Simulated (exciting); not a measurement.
# The F K absorption edge of LiTaF₆: the core exciton

LiTaF₆, trigonal, space group R3̄ (No. 148), with a = 5.169 Å and c = 13.578 Å. The absorbing F atom has one Ta at 1.91 Å and one Li at 1.99 Å as nearest neighbours. The F K edge comes from the Bethe–Salpeter equation on LDA bands in exciting, an all-electron program, with 41 empty bands on 3 × 3 × 3 k-points and a Lorentzian half width of 0.45 eV. The legend names which part of the interaction between the excited electron and the core hole is kept.

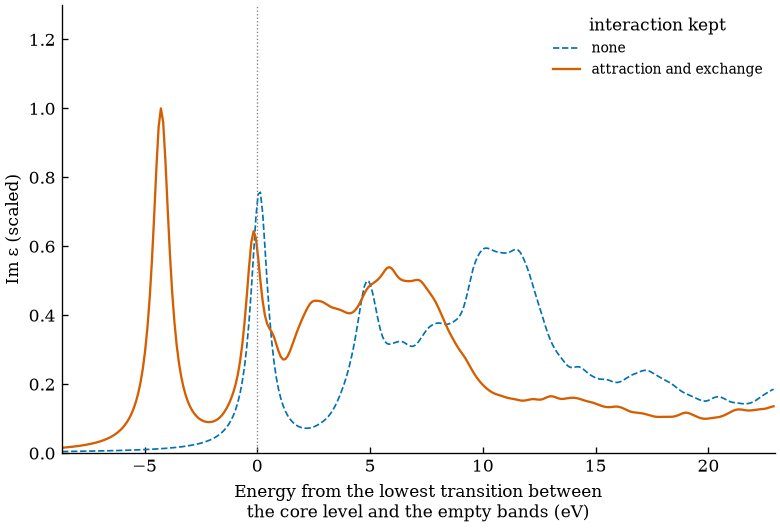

In the range drawn the curve without any interaction is highest at 0.1 eV, the one with the full interaction at −4.3 eV. Of the absorption drawn, the part below 3 eV rises from 16 to 39 %: the attraction between the electron and the hole moves weight down. The maximum at −4.3 eV lies under the onset: there the electron is bound to the core hole. On 27 k-points such energies aren't converged. Small wiggles at higher energy come partly from the coarse mesh. Absolute edge energies aren't given, since Kohn–Sham levels miss them by far. The structure is taken as given: this run doesn't tell whether it is the form that the compound takes at room conditions.

Values given without a source come from calculations.

Measured cost of this study's runs, whether or not they are used above (exciting, LDA, LAPW, LiTaF6, 8 atoms, k-mesh 3×3×3), on shared hosts:

| run | empty bands | hardware | runs | wall time |
| --- | --- | --- | --- | --- |
| SCF | – | 4 MPI ranks of Arm Neoverse V1 | 2 | 2 to 2.3 min each |
| core-level BSE | 41 | 4 MPI ranks of Arm Neoverse V1 | 1 | 16 min |
| independent-particle core spectrum, from stored matrix elements | 41 | 4 threads of Arm Neoverse V1 | 1 | 3 s |

Each time is that of one step. Some steps read the files of earlier runs, which need not all be listed here.
